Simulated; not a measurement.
# Single-point calculation, with input and output: FeCo₃

- system: FeCo₃ (Pm-3m, 4 atoms in the cell)
- method: DFT PBE, scalar-relativistic, plane waves, PAW; levels and slopes on a dense k mesh at the converged density, spin-polarised

The structure derives from a Materials Project entry. Figures and captions count atoms from 1; the log counts them from 0 in places.

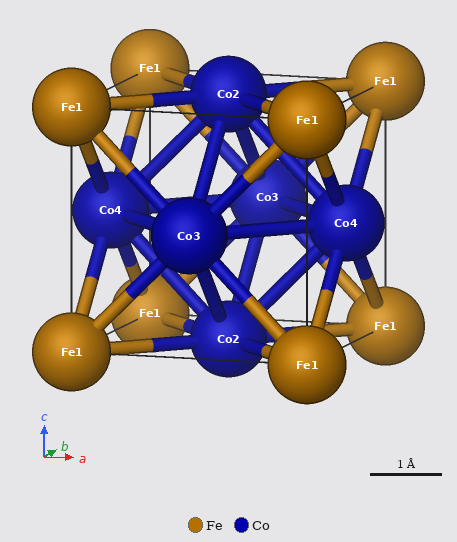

**Figure 1.** The structure as given in the input (ball-and-stick view of the cell of the calculation, seen slightly off an axis; atoms are numbered from 1 in the order of the input). Near neighbours in the crystal (not all of them lie inside the picture): Fe has 12 Co at 2.50 Å; Co has 8 Co at 2.50 Å and 4 Fe at 2.50 Å.

Input
```yaml
crystal:
  lattice:
    - [3.53570262, 0.0, 0.0]
    - [0.0, 3.53570262, 0.0]
    - [0.0, 0.0, 3.53570262]
  atoms:
    - { symbol: Fe, position: [0.0, 0.0, 0.0], spin: 4.0 }
    - { symbol: Co, position: [0.5, 0.5, 0.0], spin: 3.0 }
    - { symbol: Co, position: [0.5, 0.0, 0.5], spin: 3.0 }
    - { symbol: Co, position: [0.0, 0.5, 0.5], spin: 3.0 }
basis:
  ecutwfc: 420
kpoints:
  mp_grid: { grid: [12, 12, 12] }
hamiltonian:
  xc: pbe
scf:
  occupations: { method: gaussian, width: 0.05 }
output:
  forces: true
  eigenvalues: true
  eigenstates:
    nscf_kmesh: { grid: [34, 34, 34] }
    top_band: c6
    de_dk: true
    localisation: true
  stress: true
  populations: true
checkpoint:
  write: ck
  compress: false
  write_wavefunctions: false
  write_every: 100000
magnetization:
  spin_polarized: true
```

Launched with:
```bash
dft run input.yaml --threads 1 --pin off --max-ram 3072MiB --backend cpu --events-out ev --progress --plain --runs-dir out
```

The program's output
```
Engine: dft, aarch64-unknown-linux-gnu
Pseudopotentials: kind: paw
Pseudopotential: Fe, paw, valence charge 16, recommended cutoff 420 eV (normal), Fe.paw
Pseudopotential: Co, paw, valence charge 17, recommended cutoff 420 eV (normal), Co.paw
Functional definition: PBE
  parameter kappa = 0.804
  parameter beta = 0.06672455060314922
  exchange = pbe_x(kappa = kappa, mu = beta*pi^2/3)
  correlation = pbe_c(beta = beta)
Crystal: 4 atoms, lattice volume = 44.201 Å³
Basis set: ecut = 420 eV, 847 PW (Γ), exchange–correlation on 48×48×48 points (8 copies of the dense FFT grid, shifted against one another)
Bands: 48, of which v1, the nominal top of the filled ones, is band 34 counted from 1 (33 counted from 0)
Symmetry: 48 space group operations
Space group: Pm-3m (ITA 221), of the structure as read, at distance tolerance 3.5e-5 Å
Magnetic group: BNS 221.92 (UNI 1594), of the structure as read, at distance tolerance 3.5e-5 Å
k-points: 84 of 1728
Non-local potential: Fe, projectors of the file, l = 0: 3, l = 1: 2, l = 2: 3, l = 3: 1
Non-local potential: Co, projectors of the file, l = 0: 3, l = 1: 2, l = 2: 3, l = 3: 1
PAW form: soft (Blöchl's): semilocal exchange-correlation on the pseudo side does not see the compensation charge
PAW one-centre angular grid: Fe, 590 points (default); XC on 64 Gauss nodes
PAW one-centre angular grid: Co, 590 points (default); XC on 64 Gauss nodes
Initial density: superposition of atomic densities (chi_scale 0.1, normalization cell)
Starting moments: Σ|m| = 13 μB on 4 of 4 sites
Initial wavefunctions: pseudopotential atomic-orbital guess
Functional: x = pbe(κ = 0.804, μ = 0.2195149727645171), c = pbe(β = 0.06672455060314922)
SCF iter   1: F=—  HF=-19858.602442 eV  |F-HF|=—  |Δ(HF+E_count)|=         —  Δρ=1.87e-1 (↑1.87e-1 ↓7.53e-2)  dr2=4.75e0  dr2_m=6.42e0  M=7.914 μB ∫|m|=8.172 μB  β_m=0.30  ethr=3.10e-3  ⟨swp⟩=6.3  Hψ=27685  notcnv=0  defer=2
Mixer restart at iter 1: flushing history
preconditioner: auto → Kerker (q_TF=auto, 2.924 Å⁻¹)  [metal: Δε(μ)=0.011 eV  Ē_g=10.116 eV  σ=0.050 eV  W_gap=0.12  n_scr=18 (ndim 8)  ℏωp=33.0 eV  f_vac=0.000  D(μ)=3.45/eV (n_scr^D=32)]
spin=Collinear: Kerker preconditioning applied to the charge; magnetization (m = ρ↑ − ρ↓) channel mixes plain (no charge-response kernel on spin).
SCF iter   2: F=—  HF=-19856.722880 eV  |F-HF|=—  |Δ(HF+E_count)|=    1.88e0  Δρ=9.72e-2 (↑9.72e-2 ↓7.46e-2)  dr2=3.75e-1  dr2_m=2.93e0  M=7.900 μB ∫|m|=8.229 μB  β_m=0.49  ethr=3.10e-3  ⟨swp⟩=2.3  Hψ=12943  notcnv=0  defer=947
SCF iter   3: F=—  HF=-19858.338841 eV  |F-HF|=—  |Δ(HF+E_count)|=    1.62e0  Δρ=3.22e-2 (↑3.22e-2 ↓3.00e-2)  dr2=1.05e-2  dr2_m=3.84e-1  M=7.727 μB ∫|m|=8.165 μB  β_m=0.58  ethr=5.60e-4  ⟨swp⟩=2.4  Hψ=12569  notcnv=0  defer=955
SCF iter   4: F=—  HF=-19858.882117 eV  |F-HF|=—  |Δ(HF+E_count)|=   5.43e-1  Δρ=2.03e-2 (↑6.94e-3 ↓2.03e-2)  dr2=2.15e-1  dr2_m=2.40e-2  M=7.525 μB ∫|m|=8.053 μB  β_m=0.79  ethr=1.56e-5  ⟨swp⟩=2.3  Hψ=15761  notcnv=0  defer=967
SCF iter   5: F=—  HF=-19858.903108 eV  |F-HF|=—  |Δ(HF+E_count)|=   2.10e-2  Δρ=9.69e-3 (↑9.69e-3 ↓7.81e-3)  dr2=8.46e-2  dr2_m=7.94e-4  M=7.445 μB ∫|m|=8.004 μB  β_m=0.66  ethr=1.56e-5  ⟨swp⟩=2.7  Hψ=15938  notcnv=0  defer=975
SCF iter   6: F=—  HF=-19858.883021 eV  |F-HF|=—  |Δ(HF+E_count)|=   2.01e-2  Δρ=4.04e-3 (↑3.52e-3 ↓4.04e-3)  dr2=7.40e-3  dr2_m=5.70e-4  M=7.399 μB ∫|m|=7.959 μB  β_m=0.83  ethr=1.56e-5  ⟨swp⟩=2.5  Hψ=15790  notcnv=0  defer=975
SCF iter   7: F=—  HF=-19858.891944 eV  |F-HF|=—  |Δ(HF+E_count)|=   8.92e-3  Δρ=1.27e-3 (↑6.49e-4 ↓1.27e-3)  dr2=1.14e-3  dr2_m=1.34e-4  M=7.448 μB ∫|m|=7.999 μB  β_m=0.81  ethr=1.10e-5  ⟨swp⟩=2.0  Hψ=15230  notcnv=0  defer=975
SCF iter   8: F=—  HF=-19858.891952 eV  |F-HF|=—  |Δ(HF+E_count)|=   7.98e-6  Δρ=5.27e-4 (↑4.00e-4 ↓5.27e-4)  dr2=2.91e-4  dr2_m=1.70e-5  M=7.447 μB ∫|m|=7.999 μB  β_m=0.91  ethr=1.71e-6  ⟨swp⟩=1.5  Hψ=8333  notcnv=0  defer=975
SCF iter   9: F=—  HF=-19858.891976 eV  |F-HF|=—  |Δ(HF+E_count)|=   2.39e-5  Δρ=3.39e-4 (↑1.44e-4 ↓3.39e-4)  dr2=5.66e-5  dr2_m=1.01e-5  M=7.440 μB ∫|m|=7.994 μB  β_m=0.95  ethr=4.34e-7  ⟨swp⟩=2.1  Hψ=10765  notcnv=0  defer=975
SCF iter  10: F=—  HF=-19858.891986 eV  |F-HF|=—  |Δ(HF+E_count)|=   9.67e-6  Δρ=1.16e-4 (↑4.36e-5 ↓1.16e-4)  dr2=7.71e-6  dr2_m=6.64e-7  M=7.440 μB ∫|m|=7.994 μB  β_m=0.98  ethr=8.44e-8  ⟨swp⟩=1.7  Hψ=9400  notcnv=0  defer=975
SCF iter  11: F=—  HF=-19858.891985 eV  |F-HF|=—  |Δ(HF+E_count)|=   7.28e-7  Δρ=2.28e-5 (↑8.22e-6 ↓2.28e-5)  dr2=2.31e-7  dr2_m=3.79e-8  M=7.440 μB ∫|m|=7.994 μB  β_m=0.99  ethr=1.15e-8  ⟨swp⟩=2.1  Hψ=10153  notcnv=0  defer=975
SCF iter  12: F=—  HF=-19858.891985 eV  |F-HF|=—  |Δ(HF+E_count)|=   1.45e-8  Δρ=6.96e-6 (↑6.96e-6 ↓3.25e-6)  dr2=1.02e-8  dr2_m=7.52e-9  M=7.440 μB ∫|m|=7.994 μB  β_m=0.87  ethr=3.44e-10  ⟨swp⟩=2.0  Hψ=10952  notcnv=0  defer=975
SCF iter  13: F=—  HF=-19858.891985 eV  |F-HF|=—  |Δ(HF+E_count)|=   6.51e-9  Δρ=4.01e-6 (↑2.97e-6 ↓4.01e-6)  dr2=1.19e-8  dr2_m=3.28e-10  M=7.440 μB ∫|m|=7.994 μB  β_m=0.88  ethr=1.52e-11  ⟨swp⟩=2.0  Hψ=13058  notcnv=0  defer=975
SCF iter  14: F=—  HF=-19858.891985 eV  |F-HF|=—  |Δ(HF+E_count)|=  4.47e-10  Δρ=1.57e-6 (↑1.43e-6 ↓1.57e-6)  dr2=2.22e-9  dr2_m=1.09e-10  M=7.440 μB ∫|m|=7.994 μB  β_m=0.94  ethr=1.52e-11  ⟨swp⟩=1.6  Hψ=9437  notcnv=0  defer=975
SCF iter  15: F=—  HF=-19858.891985 eV  |F-HF|=—  |Δ(HF+E_count)|=  1.64e-10  Δρ=2.00e-7 (↑2.00e-7 ↓1.67e-7)  dr2=3.50e-11  dr2_m=1.30e-12  M=7.440 μB ∫|m|=7.994 μB  β_m=0.97  ethr=3.31e-12  ⟨swp⟩=2.1  Hψ=10078  notcnv=0  defer=975
SCF iter  16: F=—  HF=-19858.891985 eV  |F-HF|=—  |Δ(HF+E_count)|=  2.55e-11  Δρ=6.96e-8 (↑6.96e-8 ↓6.15e-8)  dr2=5.06e-12  dr2_m=1.98e-13  M=7.440 μB ∫|m|=7.994 μB  β_m=0.95  ethr=1.00e-12  ⟨swp⟩=1.0  Hψ=8064  notcnv=0  defer=975
SCF iter  17: F=-19858.891985 eV  HF=-19858.891985 eV  |F-HF|=0.00e0  |Δ(HF+E_count)|=    0.00e0  Δρ=9.69e-9 (↑9.69e-9 ↓8.38e-9)  dr2=1.19e-13  dr2_m=1.50e-15  M=7.440 μB ∫|m|=7.994 μB  ethr=1.00e-12  ⟨swp⟩=8.2  Hψ=38093  notcnv=0
SCF 1 converged in 17 iterations: F = -19858.891985 eV  dr2 = 1.19e-13
  greatest PAW one-centre occupation: 1.002 electrons in one spin orbital (limit 2), on the Fe atom at site 0 (counted from 0), in its partial waves of l = 1
```

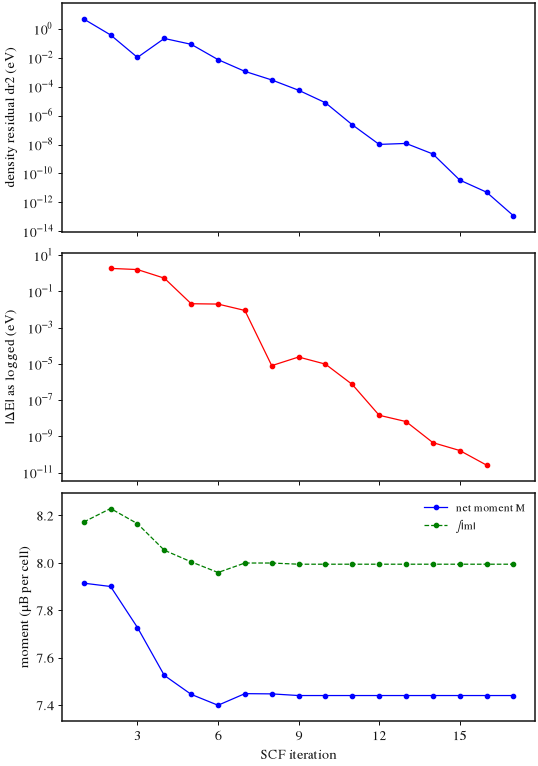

**Figure 2.** Convergence of the self-consistent field: density residual dr2, size of the energy change and magnetic moment against the SCF iteration. The residual comes down, with one marked jump up, by a factor of about 20, at step 4. The net moment goes from 7.9 to 7.4 μB per cell.

```
NSCF: frozen V_eff on 1140 k-points
SCF converged after 17 iterations
Magnetization: 7.4401 μB (37.2201 up, 29.7799 down)
Absolute magnetization: 7.9958 μB (∫|ρ↑−ρ↓|, with the PAW one-centre terms)
Spin contamination: 0.1282 ħ² per cell (⟨S²⟩ above its minimum at these occupations)
Per-site moments (μB) at R_I (Å): [(2.619663108702261, 1.0312992107801802), (1.686112260367231, 1.0312992107801802), (1.686112260367232, 1.0312992107801802), (1.686112260367232, 1.0312992107801802)]
Free energy (F): -19858.891985 eV
Harris-Foulkes:  -19858.891985 eV  (|F-HF|=0.00e0)
Internal energy: -19858.886568 eV  (E = F + TS)
E sigma→0 (E₀):  -19858.889276 eV
Entropy (-TS):   -0.005417 eV (-1.354 meV/atom)
Fermi energy:    18.588733 eV
--- Per-component energies (eV) ---
  E_band       = -950.974254
  E_kinetic    = 1710.554337
  E_local      = -10615.977063  (includes V_loc(G=0)·N_el)
  E_nonlocal   = 1582.654925
  E_hartree    = 4452.450353
  E_xc         = -594.649868
  E_vxc        = -767.012345  (∫ρ·V_xc dr)
  E_paw        = -5912.873121  (= ΣΔE_a)
  E_vpaw       = -1766.095885  (= ΣTr[D̂ρ^β])
  E_aug_tail   = 0.001042  (compensation charges beyond the density's cutoff)
  E_ewald      = -10481.047173
  E_smearing   = -0.005417  (= −TS)
  E_closure    = -0.000000  (closes the sum)
  Σ components = -19858.891985   (vs F -19858.891985, Δ=0.00e0)
--- Forces (eV/Å), atoms counted from 1 ---
  atom   1  Fe     0.00000000     0.00000000     0.00000000
  atom   2  Co    -0.00000000    -0.00000000     0.00000000
  atom   3  Co     0.00000000    -0.00000000     0.00000000
  atom   4  Co     0.00000000     0.00000000     0.00000000
  max |Σ_I F_I| component: 1.61e-28 eV/Å
--- Stress (GPa, compression-positive) ---
        1.666149       0.000000       0.000000
        0.000000       1.666149       0.000000
        0.000000       0.000000       1.666149
  P = ⅓ Tr σ = 1.6661 GPa (16.661 kbar)
--- Band table (eV; the first three rows and the last of 168) ---
  k-point 0 ↑: bands = ["-77.4505", "-77.4000", "-77.4000", "-69.7970", "-40.8066", "-40.8066", "-40.8066", "-40.6311", "-40.6311", "-40.6311", "-40.5925", "-40.5925", "-40.5925", "-35.8371", "-35.8371", "-35.8371", "9.6266", "13.2782", "13.2782", "13.4039", "14.0154", "14.0154", "14.0154", "15.9936", "15.9936", "15.9936", "16.9936", "16.9936", "17.7449", "17.8301", "17.8301", "18.1414", "18.1414", "18.1414", "18.3565", "18.3565", "18.3565", "21.0499", "21.0499", "21.0499", "28.0812", "28.0812", "28.1913", "33.0362", "33.0362", "33.0362", "33.3749", "33.3749"]
  k-point 1 ↑: bands = ["-77.4499", "-77.4008", "-77.4000", "-69.7970", "-40.8048", "-40.8048", "-40.8035", "-40.6316", "-40.6316", "-40.6312", "-40.5959", "-40.5937", "-40.5937", "-35.8377", "-35.8372", "-35.8372", "9.7184", "13.3073", "13.3276", "13.4439", "14.0459", "14.0508", "14.0508", "15.9561", "16.0223", "16.0223", "16.9594", "17.0066", "17.7093", "17.7858", "17.8067", "17.9651", "17.9651", "18.1415", "18.2386", "18.2386", "18.3566", "20.5872", "21.3627", "21.3627", "28.0980", "28.1628", "28.7192", "32.6906", "32.6906", "32.7600", "33.0959", "33.3864"]
  k-point 2 ↑: bands = ["-77.4477", "-77.4030", "-77.4000", "-69.7970", "-40.7996", "-40.7996", "-40.7944", "-40.6334", "-40.6334", "-40.6316", "-40.6055", "-40.5969", "-40.5969", "-35.8391", "-35.8376", "-35.8376", "9.9904", "13.3678", "13.4694", "13.5715", "14.1360", "14.1573", "14.1573", "15.8473", "16.1080", "16.1080", "16.8615", "17.0449", "17.4658", "17.4658", "17.5912", "17.6576", "17.7540", "18.0570", "18.0570", "18.1417", "18.3567", "19.5332", "22.1069", "22.1069", "28.1509", "28.2075", "30.1758", "31.6460", "31.6460", "32.0908", "32.4229", "33.7817"]
  k-point 83 ↓: bands = ["-75.3510", "-75.3510", "-75.3510", "-66.7323", "-38.8721", "-38.7526", "-38.7526", "-38.7526", "-38.5902", "-38.5902", "-38.5596", "-38.5596", "-38.5596", "-32.8488", "-32.8488", "-32.8488", "14.4068", "14.4068", "14.4068", "14.4920", "17.5691", "17.5691", "17.5691", "17.7162", "17.7162", "17.7162", "17.8715", "17.8715", "18.1754", "18.3158", "18.3158", "18.3158", "19.8419", "19.8419", "19.8419", "20.2784", "20.2784", "20.2784", "20.4141", "20.4141", "25.8918", "25.8918", "25.8918", "26.1679", "39.3891", "39.3891", "39.3891", "39.4539"]
--- Löwdin populations: 4 sites ---
  site symbol       q [e]    m [muB]
     0     Fe     15.7862     2.6661
     1     Co     16.7705     1.6783
     2     Co     16.7705     1.6783
     3     Co     16.7705     1.6783
  spilling = 0.013467 (of n_electrons = 67.000000)
--- Fermi surface from the table of eigenstates, both spin states counted (twice the sheets' area in a run without spin) ---
  How far the three rows differ hints at the mesh's error and does not bound it.
  reading                E - E_F (eV)   area (Å⁻²)  resistivity times mean free path along x, y, z (Ω·m²), under one mean free path over the surface
  by tetrahedra               -0.0055       50.993  5.9953e-16  5.9953e-16  5.9953e-16
  by the states' slopes       -0.0060       48.722  6.2746e-16  6.2746e-16  6.2746e-16
  on every second point       -0.0040       48.092  6.3569e-16  6.3569e-16  6.3569e-16
```

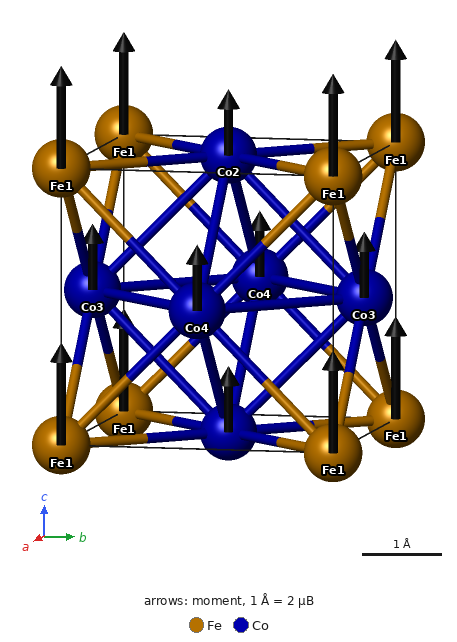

**Figure 3.** Magnetic moments of the sites as black arrows (ball-and-stick view of the cell of the calculation, seen slightly off an axis; atoms are numbered from 1 in the order of the input); small moments hardly show. The run is collinear, so the axis drawn is arbitrary. Site moments: Fe1 (2.62 μB); all 3 Co atoms (1.69 μB). They are counted near the atoms and needn't add up to the moment of the cell.

Key numbers

| quantity | value |
| --- | --- |
| outcome | converged |
| space group (tolerance 0.01 Å) | Pm-3m (221) |
| electrons treated | 67 |
| free energy | −19858.8920 eV |
| Fermi energy | 18.589 eV |
| net moment of the cell | 7.44 μB |
| integrated absolute moment | 8.00 μB |
| pressure | 1.67 GPa |
| largest force (length of the vector) | under 0.001 eV/Å |
| hardware | 1 thread of Arm Neoverse V1, 24 GiB of memory available, shared host |
| wall time | 3.4 min |
| peak memory | 1.7 GiB |
